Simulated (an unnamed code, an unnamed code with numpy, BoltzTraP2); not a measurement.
# Carriers in KI, part 2 of 2

Wanted: the gap, valleys, effective masses and constant-relaxation-time transport of KI.

unnamed code; DFT LDA, scalar-relativistic, plane waves, PAW.

So far, gap on the ground-state mesh (eV): step 2 (a first look on a coarse mesh) 2.98; step 3 (relaxing cell and atoms, k-mesh 6×6×6, smearing width 0.02 eV) 3.32. The relaxed cell has a = 4.121 Å (conventional setting).

## (7) Effective masses

The curvature is taken from levels at small steps around each extremum, in 13 directions and at two step lengths.

input.yaml

```yaml
crystal:
  lattice:
    - [4.1212133185, 0.0, 0.0]
    - [0.0, 4.1212133185, 0.0]
    - [0.0, 0.0, 4.1212133185]
  atoms:
    - { symbol: K, position: [0.0, 0.0, 0.0] }
    - { symbol: I, position: [0.5, 0.5, 0.5] }
kpoints:
  mp_grid: { grid: [6, 6, 6] }
hamiltonian:
  xc: lda
scf:
  occupations: { method: gaussian, width: 0.01 }
  n_extra_bands: 8
output:
  eigenvalues: true
  eigenstates:
    kpoints:
      - [0.0, 0.0, 0.0]
      - [0.005247292, 0.0, 0.0]
      - [0.0, 0.005247292, 0.0]
      - [0.0, 0.0, 0.005247292]
      - [0.003710396, 0.003710396, 0.0]
      - [0.003710396, -0.003710396, 0.0]
      - [0.003710396, 0.0, 0.003710396]
      - [0.003710396, 0.0, -0.003710396]
      [... 151 more points cut here ...]
checkpoint:
  read: start.run
  write: ck
  compress: false
  write_wavefunctions: false
  write_every: 100000
```

Command:

```console
> dft run input.yaml --threads 2 --pin off --max-ram 5120MiB --backend cpu --events-out ev --progress --plain --runs-dir out
```

Numbers of over 12 decimals in the logs are rounded to 6 here.

Log:

```text
[...]
Crystal: 2 atoms, lattice volume = 69.996 Å³
Basis set: ecut = 420 eV, 1357 PW (Γ)
Bands: 21, of which v1, the nominal top of the filled ones, is band 13 counted from 1 (12 counted from 0)
Symmetry: 48 space group operations
[...]
k-points: 20 of 216
[...]
SCF iter   3: F=-8855.031146 eV  HF=-8855.031146 eV  |F-HF|=3.64e-12  |Δ(HF+E_count)|=  1.82e-12  Δρ=1.09e-7  dr2=3.07e-12  ethr=1.00e-12  ⟨swp⟩=1.0  Hψ=920  notcnv=0
SCF 1 converged in 3 iterations: F = -8855.031146 eV  dr2 = 3.07e-12
[...]
SCF converged after 3 iterations
Free energy (F): -8855.031146 eV
[...]
Internal energy: -8855.031146 eV  (E = F + TS)
E sigma→0 (E₀):  -8855.031146 eV
Fermi energy:    6.508482 eV
[...]
--- Band table (eV; the first three rows and the last of 20) ---
  k-point 0: bands = [... 9 lower, -6.7736, 4.4074, 4.4074, 4.4074, 8.1693, 9.1294, 9.1294, 13.2060, ... 4 higher]
  k-point 1: bands = [... 9 lower, -6.6263, 3.5872, 4.4208, 4.4208, 8.7791, 9.3440, 10.0038, 13.1128, ... 4 higher]
  k-point 2: bands = [... 9 lower, -6.3663, 2.4659, 4.4467, 4.4467, 9.7451, 9.9640, 11.6615, 12.7590, ... 4 higher]
  k-point 19: bands = [... 9 lower, -6.0543, 2.7567, 2.7567, 2.7567, 10.3393, 10.3393, 10.3393, 13.9298, ... 4 higher]
```

Run time: 4.8 s. Hardware: 2 threads of Arm Neoverse V2, shared host; peak memory 0.35 GiB.

This step gave:

```yaml
gap: 3.322 eV
least_direct_gap_at_the_extrema: 3.53 eV
```

Principal masses from central differences at 0.008 and 0.03 1/Å; none where several bands meet, where no mass tensor could be fitted or where the gap at the point is too small for a parabola. Band extrema:

| band | point | k1 | k2 | k3 | valleys in the zone | degeneracy | E - E_VBM (eV) | direct gap there (eV) | m1 (m_e) | m2 (m_e) | m3 (m_e) | DOS mass of one valley (m_e) | conductivity mass (m_e) | non-parabolicity (1/eV) |
| --- | --- | --- | --- | --- | --- | --- | --- | --- | --- | --- | --- | --- | --- | --- |
| conduction | Γ | 0 | 0 | 0 | 1 | 1 | 3.322 | 3.762 | 0.261 | 0.261 | 0.261 | 0.261 | 0.261 | - |
| conduction | M | 0 | -0.5 | -0.5 | 3 | 1 | 3.53 | 3.53 | 0.405 | 0.405 | 0.647 | 0.474 | 0.463 | - |
| valence | M | 0 | -0.5 | -0.5 | 3 | 1 | 0 | 3.53 | 0.286 | 2.04 | 2.04 | 1.06 | 0.669 | - |

Cartesian directions of the cell. Directional masses, by row:

| band | point | branch from the edge | offset from the edge (eV) | m along 100 (m_e) | m along 010 (m_e) | m along 001 (m_e) | m along 110 (m_e) | m along 101 (m_e) | m along 011 (m_e) | m along 111 (m_e) |
| --- | --- | --- | --- | --- | --- | --- | --- | --- | --- | --- |
| conduction | Γ | 1 | 0 | 0.261 | 0.261 | 0.261 | 0.261 | 0.261 | 0.261 | 0.261 |
| conduction | M | 1 | 0 | 0.647 | 0.405 | 0.405 | 0.499 | 0.499 | 0.405 | 0.463 |
| valence | M | 1 | 0 | 0.286 | 2.04 | 2.04 | 0.501 | 0.501 | 2.04 | 0.67 |

The band alignment (eV, zero at the valence-band maximum):

|  | energy (eV) |
| --- | --- |
| conduction Γ | 3.32 |
| conduction M | 3.53 |
| valence M | 0.00 |

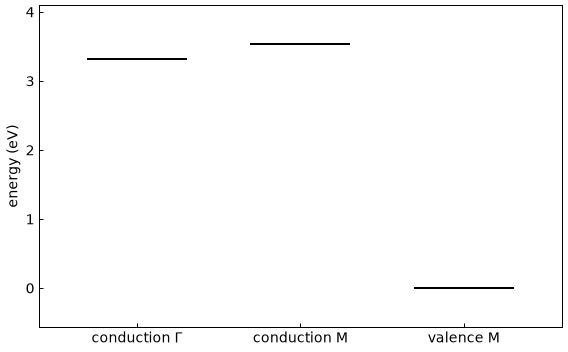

Band alignment.

The refined gap is 3.322 eV, within a few meV of the value on the ground-state mesh. Spin–orbit coupling is left out, and with these heavy atoms it can move the edges and change the masses.

## (8) Boltzmann transport at constant relaxation time

Boltzmann transport with one relaxation time: doping only moves the chemical potential, and τ drops out of the Seebeck and Hall coefficients.

This step: DFT LDA, scalar-relativistic, plane waves, PAW (unnamed code with numpy post-processing).

Numbers from this step:

| Quantity | Value |
| --- | --- |
| hole density-of-states mass at 300 K | 2.32 m_e, all valleys |
| electron density-of-states mass at 300 K | 0.265 m_e, all valleys; rough where light |
| gap used | 3.322 eV |

Rigid bands, constant relaxation time; rows that the mesh does not resolve are left out; x, y and z agree. Transport, by row, the first 40 of 48 rows:

| T (K) | doping (cm^-3, + holes) | mu - E_VBM (eV) | S x (uV/K) | sigma/tau x (1/(Ω m s)) | kappa_e/tau x (W/(m K s)) | S² sigma/tau x (W/(m K² s)) | R_H, B along z (cm³/C) | Lorenz number (1e-8 V²/K²) | conductivity mass (m_e) | minority/majority carriers | mean S with tau ~ 1/DOS (uV/K) |
| --- | --- | --- | --- | --- | --- | --- | --- | --- | --- | --- | --- |
| 300 | -1.00e21 | 3.81 | -32.4 | 6.04e19 | 4.34e14 | 6.34e10 | -0.00615 | 2.4 | 0.467 | 8.70e-66 | -16.7 |
| 300 | -3.00e20 | 3.635 | -61.8 | 2.07e19 | 1.47e14 | 7.91e10 | -0.021 | 2.37 | 0.408 | 2.60e-62 | -20.8 |
| 300 | -1.00e20 | 3.541 | -80.7 | 8.09e18 | 6.58e13 | 5.27e10 | -0.0633 | 2.71 | 0.348 | 2.90e-60 | 25.2 |
| 300 | -3.00e19 | 3.442 | -90 | 2.83e18 | 2.12e13 | 2.29e10 | -0.208 | 2.5 | 0.299 | 4.50e-58 | -38.2 |
| 300 | -1.00e19 | 3.373 | -147 | 9.94e17 | 6.39e12 | 2.15e10 | -0.623 | 2.14 | 0.283 | 1.90e-56 | -100.4 |
| 300 | -3.00e18 | 3.326 | -235.3 | 3.05e17 | 1.81e12 | 1.69e10 | -2.07 | 1.98 | 0.277 | 4.00e-55 | -186.6 |
| 300 | -1.00e18 | 3.292 | -325.2 | 1.02e17 | 5.92e11 | 1.08e10 | -6.22 | 1.93 | 0.276 | 4.40e-54 | -275.1 |
| 300 | -1.00e17 | 3.231 | -521.5 | 1.02e16 | 5.86e10 | 2.79e9 | -62.3 | 1.9 | 0.275 | 4.80e-52 | -470.4 |
| 300 | 1.00e17 | 0.1755 | 802.1 | 3.94e15 | 2.25e10 | 2.54e9 | 32.4 | 1.9 | 0.714 | 4.80e-52 | 747.4 |
| 300 | 1.00e18 | 0.1159 | 603.8 | 3.94e16 | 2.25e11 | 1.44e10 | 3.24 | 1.9 | 0.714 | 4.80e-54 | 549.1 |
| 300 | 3.00e18 | 0.0873 | 509.4 | 1.18e17 | 6.75e11 | 3.07e10 | 1.08 | 1.9 | 0.715 | 5.30e-55 | 454.7 |
| 300 | 1.00e19 | 0.0555 | 406.3 | 3.94e17 | 2.26e12 | 6.50e10 | 0.324 | 1.91 | 0.715 | 4.60e-56 | 352.1 |
| 300 | 3.00e19 | 0.0252 | 313.7 | 1.18e18 | 6.81e12 | 1.16e11 | 0.108 | 1.93 | 0.717 | 4.80e-57 | 260.4 |
| 300 | 1.00e20 | -0.0126 | 216.6 | 3.90e18 | 2.32e13 | 1.83e11 | 0.032 | 1.98 | 0.723 | 3.30e-58 | 166.1 |
| 300 | 3.00e20 | -0.0585 | 138.8 | 1.14e19 | 7.20e13 | 2.20e11 | 0.0104 | 2.1 | 0.74 | 1.90e-59 | 93.2 |
| 300 | 1.00e21 | -0.1394 | 77.3 | 3.57e19 | 2.47e14 | 2.13e11 | 0.00289 | 2.31 | 0.79 | 2.50e-61 | 38.1 |
| 600 | -1.00e21 | 3.803 | -63.6 | 5.98e19 | 8.26e14 | 2.42e11 | -0.00616 | 2.3 | 0.471 | 3.20e-33 | -32 |
| 600 | -3.00e20 | 3.618 | -111.5 | 2.03e19 | 2.83e14 | 2.52e11 | -0.0211 | 2.32 | 0.416 | 3.80e-31 | -21.9 |
| 600 | -1.00e20 | 3.506 | -150.4 | 7.66e18 | 1.23e14 | 1.73e11 | -0.064 | 2.67 | 0.368 | 9.90e-30 | -19.6 |
| 600 | -3.00e19 | 3.404 | -196.6 | 2.57e18 | 4.36e13 | 9.94e10 | -0.213 | 2.82 | 0.329 | 2.40e-28 | -87.2 |
| 600 | -1.00e19 | 3.327 | -265.3 | 9.00e17 | 1.47e13 | 6.33e10 | -0.635 | 2.72 | 0.313 | 3.20e-27 | -168.4 |
| 600 | -3.00e18 | 3.256 | -358.9 | 2.75e17 | 4.38e12 | 3.54e10 | -2.11 | 2.65 | 0.307 | 4.10e-26 | -266.3 |
| 600 | -1.00e18 | 3.197 | -450.5 | 9.22e16 | 1.46e12 | 1.87e10 | -6.34 | 2.63 | 0.306 | 3.90e-25 | -359.2 |
| 600 | -1.00e17 | 3.076 | -647.6 | 9.25e15 | 1.45e11 | 3.88e9 | -63.4 | 2.62 | 0.305 | 4.00e-23 | -556.8 |
| 600 | 1.00e17 | 0.4102 | 906.3 | 3.67e15 | 4.52e10 | 3.01e9 | 30.1 | 2.05 | 0.769 | 4.00e-23 | 838.3 |
| 600 | 1.00e18 | 0.2911 | 707.9 | 3.66e16 | 4.52e11 | 1.84e10 | 3.01 | 2.05 | 0.769 | 4.00e-25 | 639.9 |
| 600 | 3.00e18 | 0.2341 | 613.3 | 1.10e17 | 1.36e12 | 4.14e10 | 1 | 2.05 | 0.769 | 4.50e-26 | 545.4 |
| 600 | 1.00e19 | 0.1715 | 509.8 | 3.66e17 | 4.52e12 | 9.52e10 | 0.3 | 2.06 | 0.769 | 4.00e-27 | 441.9 |
| 600 | 3.00e19 | 0.1135 | 416 | 1.10e18 | 1.36e13 | 1.90e11 | 0.0999 | 2.06 | 0.771 | 4.30e-28 | 348.2 |
| 600 | 1.00e20 | 0.0472 | 315.1 | 3.63e18 | 4.55e13 | 3.61e11 | 0.0298 | 2.09 | 0.775 | 3.60e-29 | 247.7 |
| 600 | 3.00e20 | -0.0206 | 228.2 | 1.07e19 | 1.38e14 | 5.59e11 | 0.0097 | 2.14 | 0.788 | 3.20e-30 | 161.4 |
| 600 | 1.00e21 | -0.1163 | 147.8 | 3.40e19 | 4.66e14 | 7.44e11 | 0.0027 | 2.28 | 0.828 | 1.50e-31 | 80.8 |
| 900 | -1.00e21 | 3.79 | -92.1 | 5.90e19 | 1.18e15 | 5.00e11 | -0.00617 | 2.22 | 0.478 | 3.50e-22 | -43.6 |
| 900 | -3.00e20 | 3.589 | -152.5 | 1.97e19 | 4.01e14 | 4.59e11 | -0.0211 | 2.26 | 0.428 | 1.60e-20 | -40.8 |
| 900 | -1.00e20 | 3.459 | -209.9 | 7.20e18 | 1.63e14 | 3.17e11 | -0.0643 | 2.51 | 0.391 | 2.50e-19 | -68.1 |
| 900 | -3.00e19 | 3.341 | -283 | 2.31e18 | 5.61e13 | 1.85e11 | -0.215 | 2.7 | 0.365 | 3.80e-18 | -144.5 |
| 900 | -1.00e19 | 3.245 | -364.5 | 7.94e17 | 1.96e13 | 1.05e11 | -0.647 | 2.75 | 0.355 | 3.90e-17 | -230.3 |
| 900 | -3.00e18 | 3.148 | -462.9 | 2.41e17 | 5.98e12 | 5.16e10 | -2.16 | 2.76 | 0.351 | 4.60e-16 | -330.7 |
| 900 | -1.00e18 | 3.062 | -556 | 8.06e16 | 2.00e12 | 2.49e10 | -6.47 | 2.76 | 0.35 | 4.20e-15 | -424.4 |
| 900 | -1.00e17 | 2.882 | -753.7 | 8.07e15 | 2.01e11 | 4.58e9 | -64.7 | 2.77 | 0.349 | 4.20e-13 | -622.4 |

Mean of the diagonal. The Seebeck coefficient by p-type doping:

| p-type doping (cm^-3) | 300 K (μV/K) | 600 K (μV/K) | 900 K (μV/K) |
| --- | --- | --- | --- |
| 1.0e17 | 802 | 906 | 977 |
| 1.0e18 | 604 | 708 | 778 |
| 3.0e18 | 509 | 613 | 684 |
| 1.0e19 | 406 | 510 | 580 |
| 3.0e19 | 314 | 416 | 486 |
| 1.0e20 | 217 | 315 | 384 |
| 3.0e20 | 139 | 228 | 294 |
| 1.0e21 | 77.3 | 148 | 204 |

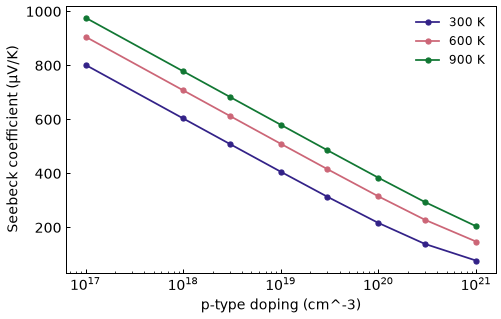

Seebeck coefficient against p-type doping.

The density of states has structure finer than the step of the table below, so its rows give means over 0.25 eV, whole bins alone (the curve runs from -1.5 to 4.82 eV). Peaks (eV: height): -0.420: 4.91.

Density of states against energy, zero at the valence-band maximum; means over each step:

| energy (eV) | density of states (states/eV/cell) |
| --- | --- |
| -1.25 | 1.94 |
| -1.00 | 1.99 |
| -0.75 | 2.20 |
| -0.50 | 3.47 |
| -0.25 | 1.66 |
| 0.00 | 0.221 |
| 0.25 | 0 |
| 0.50 | 0 |
| 0.75 | 0 |
| 1.00 | 0 |
| 1.25 | 0 |
| 1.50 | 0 |
| 1.75 | 0 |
| 2.00 | 0 |
| 2.25 | 0 |
| 2.50 | 0 |
| 2.75 | 0 |
| 3.00 | 0 |
| 3.25 | 0.00232 |
| 3.50 | 0.0700 |
| 3.75 | 0.302 |
| 4.00 | 0.492 |
| 4.25 | 0.716 |
| 4.50 | 1.11 |

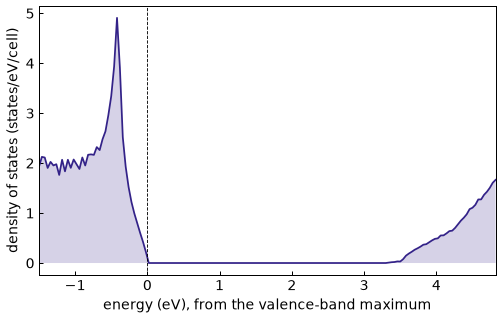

Density of states, plotted against energy.

Settings: bands on 16×16×16 points, 1115 star functions (5 a point), sums on 96×96×96; no shift of the gap.

The thermal density-of-states mass of electrons, 0.27 mₑ, agrees with 0.26 mₑ from the curvature and the valley count.

## (9) BoltzTraP2

BoltzTraP2 reads the same dense bands, as an independent check.

This step: DFT LDA, scalar-relativistic, plane waves, PAW; rigid bands, constant relaxation time (BoltzTraP2 26.3.1).

Command:

```console
> btp2 -vv -n 2 interpolate -m 5 -e -0.2 -E 0.2 boltztrap.boltztrap
> btp2 -vv -n 2 integrate interpolation.bt2 250:800:250
```

Log:

```text
[... loader messages cut ...]
INFO    │ successfully loaded a VASP calculation
INFO    │ Fermi energy: 0.239182
INFO    │ Number of independent second-order linear response tensors: 1
INFO    │ Nvalence (before BANDANA) = 26.0
INFO    │ BANDANA output
INFO    │ 10 0.074101 0.161969 True
INFO    │ 11 0.101308 0.163869 True
INFO    │ 12 0.101308 0.178147 True
INFO    │ 13 0.300217 0.395509 True
INFO    │ 14 0.335498 0.407720 True
INFO    │ 15 0.335498 0.442182 True
INFO    │ 16 0.411891 0.511912 True
INFO    │ Nvalence (after BANDANA chops off low and high lying bands) = 6.0
INFO    │ there are 165 irreducible k points in the input
INFO    │ 825 irreducible k points have been requested
INFO    │ 48 unique rotations
INFO    │ 39600 total k points in the sphere
INFO    │ 1052 irreducible k points have been generated
INFO    │ the interpolation took 0.224 s
INFO    │ about to save the results to <dir>
INFO    │ saving the results took 0.0554 s
INFO    │ successfully loaded a BT2 calculation
INFO    │ Fermi energy: 0.239182
INFO    │ sucessfully loaded interpolation.bt2
INFO    │ rebuilding the bands took 0.524 s
INFO    │ computing the DOS took 0.315 s
INFO    │ smoothing the DOS took 0.000649 s
INFO    │ Temperatures: [250. 500. 750.]
INFO    │ Fermi level from DFT: 0.239182
INFO    │ Refined Fermi level: 0.239241
INFO    │ Intrinsic chemical potential for each T: [0.2392415 0.2392415 0.2392415]
INFO    │ Chemical potentials: [0.09615204 0.09654786 0.09694368 0.0973395  0.09773532 0.09813114
INFO    │  ...
INFO    │ computing the FD moments took 0.347 s
INFO    │ trace output file: interpolation.trace
INFO    │ conductivity/seebeck output file: interpolation.condtens
INFO    │ Hall coefficient output file: interpolation.halltens
INFO    │ JSON output file: interpolation.btj
```

Elapsed: 4.9 s, on 2 threads; peak memory 0.37 GiB.

Resolved: 1.6 or more steps of the interpolation mesh to the thermal or Fermi wavevector, and some 400 points in the thermal shell; interpolated between the rows of .condtens and .halltens to the stated doping; x, y and z agree. Transport, by row:

| T (K) | doping (cm^-3, + holes) | mu - E_VBM (eV) | S x (uV/K) | sigma/tau x (1/(Ω m s)) | kappa_e/tau x (W/(m K s)) | R_H xyz, B along z (cm³/C) | resolved by the mesh |
| --- | --- | --- | --- | --- | --- | --- | --- |
| 250 | -1.00e21 | 3.81 | -24.6 | 6.06e19 | 3.56e14 | -0.0062 | no |
| 250 | -3.00e20 | 3.637 | -52.7 | 2.13e19 | 1.22e14 | -0.0205 | no |
| 250 | -1.00e20 | 3.544 | -64.2 | 8.29e18 | 5.30e13 | -0.062 | no |
| 250 | -3.00e19 | 3.444 | -77 | 2.74e18 | 1.84e13 | -0.216 | no |
| 250 | -1.00e19 | 3.378 | -132.4 | 1.02e18 | 5.01e12 | -0.608 | no |
| 250 | -1.00e18 | 3.304 | -299.6 | 1.02e17 | 5.15e11 | -6.31 | no |
| 250 | 1.00e18 | 0.091 | 580.9 | 3.92e16 | 1.77e11 | 3.35 | yes |
| 250 | 1.00e19 | 0.0403 | 382.8 | 3.94e17 | 1.80e12 | 0.332 | yes |
| 250 | 3.00e19 | 0.0144 | 289.2 | 1.19e18 | 5.57e12 | 0.109 | yes |
| 250 | 1.00e20 | -0.0191 | 192.8 | 3.92e18 | 1.95e13 | 0.0323 | yes |
| 250 | 3.00e20 | -0.0623 | 117.8 | 1.15e19 | 6.09e13 | 0.0104 | no |
| 250 | 1.00e21 | -0.1419 | 68.3 | 3.63e19 | 2.01e14 | 0.00287 | no |
| 500 | -1.00e21 | 3.805 | -52.7 | 5.97e19 | 7.00e14 | -0.0062 | yes |
| 500 | -3.00e20 | 3.624 | -96.5 | 2.06e19 | 2.38e14 | -0.0209 | yes |
| 500 | -1.00e20 | 3.519 | -128 | 7.83e18 | 1.06e14 | -0.0637 | no |
| 500 | -3.00e19 | 3.419 | -162.7 | 2.67e18 | 3.71e13 | -0.211 | no |
| 500 | -1.00e19 | 3.347 | -227.1 | 9.40e17 | 1.20e13 | -0.627 | yes |
| 500 | -1.00e18 | 3.233 | -410.9 | 9.61e16 | 1.15e12 | -6.28 | yes |
| 500 | 1.00e18 | 0.2294 | 677.9 | 3.74e16 | 3.72e11 | 3.11 | yes |
| 500 | 1.00e19 | 0.1295 | 480 | 3.74e17 | 3.75e12 | 0.31 | yes |
| 500 | 3.00e19 | 0.0808 | 386.4 | 1.12e18 | 1.13e13 | 0.103 | yes |
| 500 | 1.00e20 | 0.0241 | 286.1 | 3.71e18 | 3.80e13 | 0.0307 | yes |
| 500 | 3.00e20 | -0.0361 | 201.2 | 1.09e19 | 1.16e14 | 0.01 | yes |
| 500 | 1.00e21 | -0.1263 | 125.8 | 3.46e19 | 3.95e14 | 0.00278 | yes |
| 750 | -1.00e21 | 3.796 | -77.7 | 5.92e19 | 1.01e15 | -0.00619 | yes |
| 750 | -3.00e20 | 3.604 | -132.6 | 2.01e19 | 3.43e14 | -0.021 | yes |
| 750 | -1.00e20 | 3.484 | -181.7 | 7.44e18 | 1.44e14 | -0.064 | yes |
| 750 | -3.00e19 | 3.375 | -243.6 | 2.44e18 | 5.09e13 | -0.214 | yes |
| 750 | -1.00e19 | 3.29 | -319.5 | 8.45e17 | 1.77e13 | -0.64 | yes |
| 750 | -1.00e18 | 3.133 | -508.1 | 8.61e16 | 1.79e12 | -6.4 | yes |
| 750 | 1.00e18 | 0.3897 | 745.8 | 3.51e16 | 5.55e11 | 2.87 | yes |
| 750 | 1.00e19 | 0.2405 | 547.8 | 3.51e17 | 5.57e12 | 0.287 | yes |
| 750 | 3.00e19 | 0.1685 | 453.8 | 1.05e18 | 1.67e13 | 0.0954 | yes |
| 750 | 1.00e20 | 0.0874 | 352.3 | 3.48e18 | 5.59e13 | 0.0284 | yes |
| 750 | 3.00e20 | 0.0074 | 263.7 | 1.03e19 | 1.68e14 | 0.00926 | yes |
| 750 | 1.00e21 | -0.0982 | 178.6 | 3.29e19 | 5.52e14 | 0.00257 | yes |

## (10) Summary of results

```json
{
 "gap": "3.322 eV, indirect",
 "valence-band maximum": "M",
 "conduction-band minimum": "Γ",
 "electron masses (mₑ)": "0.261, 0.261, 0.261",
 "hole masses (mₑ)": "0.286, 2.04, 2.04",
 "hole valleys": "3",
 "Seebeck coefficient at 300 K, n-type 1e19 cm⁻³ (x, y, z)": "-147, -147, -147 µV/K",
 "Seebeck coefficient at 300 K, p-type 1e19 cm⁻³ (x, y, z)": "406, 406, 406 µV/K"
}
```

**Reading.** KI has an indirect gap of 3.32 eV at this level, from M to Γ, with conductivity masses of 0.26 mₑ (from the curvature) for electrons and 0.67 mₑ for holes. The conduction valley is nearly isotropic. A second conduction valley lies only 0.208 eV higher and fills at high doping or temperature. At 1e20 cm⁻³ and 300 K the power factor over τ is larger for holes, by a factor of 3.5; equal relaxation times are assumed, which favours heavy bands. Between 1e17 and 1e18 cm⁻³ the Seebeck coefficient of holes falls by 198 µV/K, the (k/e) ln 10 = 198 µV/K a decade of a non-degenerate gas. Holes in wide-gap halides tend to trap themselves and hop, and such crystals are hard to dope, so the p-type rows are formal. The order of the valleys is fragile: by their volume potentials in LDA the M valley drops below the Γ valley at a volume change of about -4.6 %. Semilocal functionals usually give gaps that are too small, and light masses that are too light along with them. Spin–orbit coupling is left out, which can shift and split bands of the heavier elements.

[Launcher and loader lines and one remark on files are left out of these logs.]

[Logs are printed without paths, hosts, clocks, repeated set-up lines and the standing remarks that a program may print on its own settings, such as how far it seeks lower states.]

[Hosts, paths, dates, database ids (printed as entryN), source tags and the programs' standing remarks are cut or masked in the printed files.]
